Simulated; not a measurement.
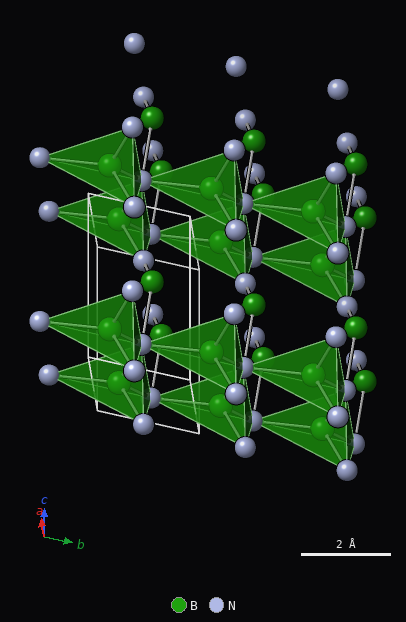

*The structure as given in the input (polyhedral view of the cell of the calculation, set on other vectors, repeated 2 × 3 × 2, seen at an oblique angle; polyhedra are completed across the faces of the cell). An atom can appear more than once, as a periodic image.*

# Single-point calculation of BN

BN (P1, 4 atoms in the cell), computed with DFT PBE, scalar-relativistic, plane waves, PAW, no spin polarisation.

The structure derives from a Materials Project entry. It belongs to a series of runs on one base structure; here: all atoms moved at random (sigma 0.3 A a component). Figures and captions count atoms from 1; the log counts them from 0 in places.

## The input
```yaml
crystal:
  lattice:
    - [2.5539396017, 0.0, 0.0]
    - [-1.2769698009, 2.2117765748, 0.0]
    - [0.0, 0.0, 4.226855]
  atoms:
    - { symbol: B, position: [0.6614580503, 0.3955518452, 1.0111509225] }
    - { symbol: B, position: [0.4039231838, 0.7521670712, 0.4697706999] }
    - { symbol: "N", position: [0.6034142064, 0.0657779529, 0.6852878099] }
    - { symbol: "N", position: [0.3312045595, 0.7865031307, 0.0837905677] }
basis:
  ecutwfc: 420
kpoints:
  mp_grid: { grid: [12, 12, 6] }
hamiltonian:
  xc: pbe
scf:
  occupations: { method: gaussian, width: 0.05 }
output:
  forces: true
  stress: true
  eigenvalues: true
  write_density: true
  write_potential: true
  elf: true
  volumetric_format: npy
```

Hardware: 2 threads of Intel Xeon (Sapphire Rapids), 32 GiB of memory available, shared host.

Run as:
```bash
dft run input.yaml --threads 2 --pin off --max-ram 5120MiB --backend cpu --events-out ev --progress --plain --runs-dir out
```

## Output
```
Engine: dft, x86_64-unknown-linux-gnu
Pseudopotentials: kind: paw
Pseudopotential: B, paw, valence charge 3, recommended cutoff 420 eV (normal), B.paw
Pseudopotential: N, paw, valence charge 5, recommended cutoff 420 eV (normal), N.paw
Functional definition: PBE
  parameter kappa = 0.804
  parameter beta = 0.06672455060314922
  exchange = pbe_x(kappa = kappa, mu = beta*pi^2/3)
  correlation = pbe_c(beta = beta)
Crystal: 4 atoms, lattice volume = 23.876 Å³
Basis set: ecut = 420 eV, 465 PW (Γ), exchange–correlation on 36×36×60 points (8 copies of the dense FFT grid, shifted against one another)
Bands: 12, of which v1, the nominal top of the filled ones, is band 8 counted from 1 (7 counted from 0)
Symmetry: 1 space group operations
Space group: P1 (ITA 1), of the structure as read, at distance tolerance 2.9e-5 Å
k-points: 436 of 864 (time reversal used)
Non-local potential: B, projectors of the file, l = 0: 2, l = 1: 2, l = 2: 1
Non-local potential: N, projectors of the file, l = 0: 2, l = 1: 2, l = 2: 1
PAW form: soft (Blöchl's): semilocal exchange-correlation on the pseudo side does not see the compensation charge
PAW one-centre angular grid: B, 110 points (default); XC on 64 Gauss nodes
PAW one-centre angular grid: N, 110 points (default); XC on 64 Gauss nodes
Initial density: superposition of atomic densities (neutral atoms: chi_scale 0, normalization atom), corrected by the library's trained network
Initial wavefunctions: pseudopotential atomic-orbital guess
Functional: x = pbe(κ = 0.804, μ = 0.2195149727645171), c = pbe(β = 0.06672455060314922)
SCF iter   1: F=—  HF=-1076.686068 eV  |F-HF|=—  |Δ(HF+E_count)|=         —  Δρ=1.56e-2  dr2=3.69e-2  ethr=1.77e-3  ⟨swp⟩=6.6  Hψ=31757  notcnv=0
preconditioner: auto → none  [metal: Δε(μ)=0.048 eV  Ē_g=15.659 eV  σ=0.050 eV  W_gap=0.48  n_scr=2 (ndim 8)  ℏωp=30.4 eV  f_vac=0.000  D(μ)=0.15/eV (n_scr^D=0)  sad-step TF]
SCF iter   2: F=—  HF=-1076.682620 eV  |F-HF|=—  |Δ(HF+E_count)|=   3.45e-3  Δρ=8.90e-3  dr2=1.60e-2  ethr=2.30e-4  ⟨swp⟩=1.1  Hψ=8749  notcnv=0
SCF iter   3: F=—  HF=-1076.679183 eV  |F-HF|=—  |Δ(HF+E_count)|=   3.44e-3  Δρ=8.91e-4  dr2=1.99e-4  ethr=1.00e-4  ⟨swp⟩=2.3  Hψ=9011  notcnv=0
SCF iter   4: F=—  HF=-1076.679143 eV  |F-HF|=—  |Δ(HF+E_count)|=   3.99e-5  Δρ=2.02e-4  dr2=1.48e-5  ethr=1.24e-6  ⟨swp⟩=2.1  Hψ=7985  notcnv=0
SCF iter   5: F=—  HF=-1076.679123 eV  |F-HF|=—  |Δ(HF+E_count)|=   2.04e-5  Δρ=6.69e-5  dr2=1.27e-6  ethr=9.27e-8  ⟨swp⟩=2.0  Hψ=7725  notcnv=0  defer=1
SCF iter   6: F=-1076.679123 eV  HF=-1076.679123 eV  |F-HF|=2.36e-9  |Δ(HF+E_count)|=   2.13e-7  Δρ=1.42e-5  dr2=1.76e-8  ethr=6.25e-10  ⟨swp⟩=6.8  Hψ=33964  notcnv=0
SCF 1 converged in 6 iterations: F = -1076.679123 eV  dr2 = 1.76e-8
  greatest PAW one-centre occupation: 0.840 electrons in one spin orbital (limit 2), on the N atom at site 2 (counted from 0), in its partial waves of l = 0
```

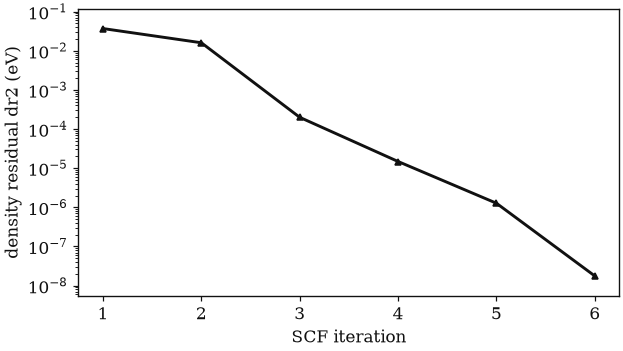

*Convergence of the self-consistent field: density residual dr2 against the SCF iteration.*

The residual falls at every step.

```
SCF converged after 6 iterations
Free energy (F): -1076.679123 eV
Harris-Foulkes:  -1076.679123 eV  (|F-HF|=2.36e-9)
Internal energy: -1076.678915 eV  (E = F + TS)
E sigma→0 (E₀):  -1076.679019 eV
Entropy (-TS):   -0.000207 eV (-0.052 meV/atom)
Fermi energy:    13.151558 eV
--- Per-component energies (eV) ---
  E_band       = 48.446824
  E_kinetic    = 381.022849
  E_local      = -418.468966  (includes V_loc(G=0)·N_el)
  E_nonlocal   = 120.340505
  E_hartree    = 123.093348
  E_xc         = -188.005552
  E_vxc        = -233.769941  (∫ρ·V_xc dr)
  E_paw        = -414.637638  (= ΣΔE_a)
  E_vpaw       = -46.865606  (= ΣTr[D̂ρ^β])
  E_aug_tail   = 0.000201  (compensation charges beyond the density's cutoff)
  E_ewald      = -680.023664
  E_smearing   = -0.000207  (= −TS)
  E_closure    = -0.000000  (closes the sum)
  Σ components = -1076.679123   (vs F -1076.679123, Δ=0.00e0)
--- Forces (eV/Å), atoms counted from 1 ---
  atom   1  B      0.05365711     2.44530640    -4.50834681
  atom   2  B     -2.53896192    -8.35875321   -10.70137136
  atom   3  N      1.29257623    13.65781513     5.67416053
  atom   4  N      1.19271678    -7.74444216     9.53536855
  max |Σ_I F_I| component: 1.89e-4 eV/Å
--- Stress (GPa, compression-positive) ---
       34.051867      20.188621       2.402119
       20.188613      93.817225      -1.854871
        2.402118      -1.854831     125.994161
  P = ⅓ Tr σ = 84.6211 GPa (846.211 kbar)
--- Band table (eV; the first three rows and the last of 436) ---
  k-point 0: bands = ["-10.0468", "-5.0506", "-0.1883", "6.5440", "8.8010", "9.0588", "12.1942", "13.7361", "15.4522", "18.1147", "19.9408", "20.0962"]
  k-point 1: bands = ["-9.9551", "-5.4823", "0.4832", "6.5475", "8.6105", "9.1373", "12.1185", "12.8634", "15.7188", "18.0219", "19.6205", "20.6516"]
  k-point 2: bands = ["-9.7407", "-6.2193", "1.8381", "6.5292", "8.0943", "9.2246", "11.5213", "12.1116", "15.8962", "17.9077", "19.1999", "21.4030"]
  k-point 435: bands = ["-6.7183", "-3.5512", "0.2858", "3.0894", "4.2244", "5.4377", "9.0336", "11.0052", "15.6354", "16.4741", "16.9416", "20.3457"]
```

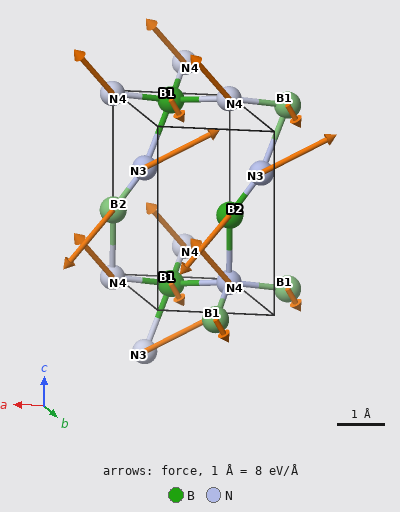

*Forces on the atoms as orange arrows (ball-and-stick view of the cell of the calculation, set on other vectors, seen at an oblique angle; neighbours outside the cell are drawn fainter; atoms are numbered from 1 in the order of the input).*

The largest act on N3 (14.85 eV/Å); B2 (13.81 eV/Å); N4 (12.34 eV/Å); B1 (5.13 eV/Å). The geometry is not a stationary point of this energy.

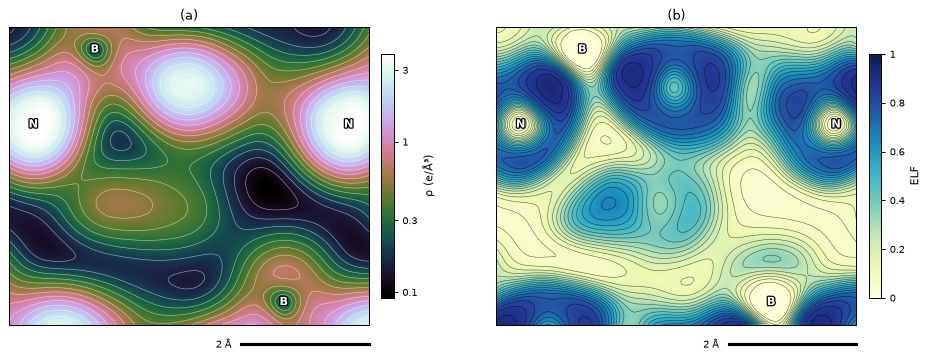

*(a) valence electron density; (b) ELF on the (111) plane of the conventional cell.*

Atoms in the plane: B and N. Away from the nuclei the density in this plane falls to 0.09 e/Å³ at its lowest. Core electrons are frozen (PAW), so the fields are smoothed inside the atomic spheres.

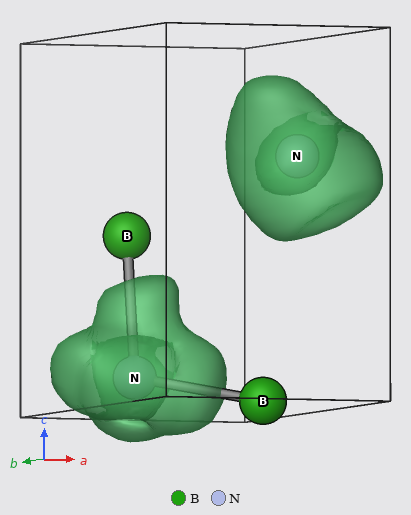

*Isosurface of the ELF at 0.7 (green), seen at an oblique angle. Core shells and regions of very low density are left out. Sticks mark near contacts. The outline is the cell set on symmetry axes.*

Along the contacts the grid gives the following. B–N (1.15 Å): the ELF peaks at about 0.85 between the atoms (inside overlapping PAW spheres, so only a guide) (a polar covalent bond).

## Key numbers

| quantity | value |
| --- | --- |
| outcome | converged |
| space group (tolerance 0.01 Å) | P1 (1) |
| electrons treated | 16 |
| free energy | −1076.6791 eV |
| Fermi energy | 13.152 eV |
| gap on the k-point mesh | none (metallic) |
| pressure | 84.62 GPa |
| largest force (length of the vector) | 14.846 eV/Å |
| wall time | 5.4 s (CPU time 10 s) |
| peak memory | 0.5 GiB |
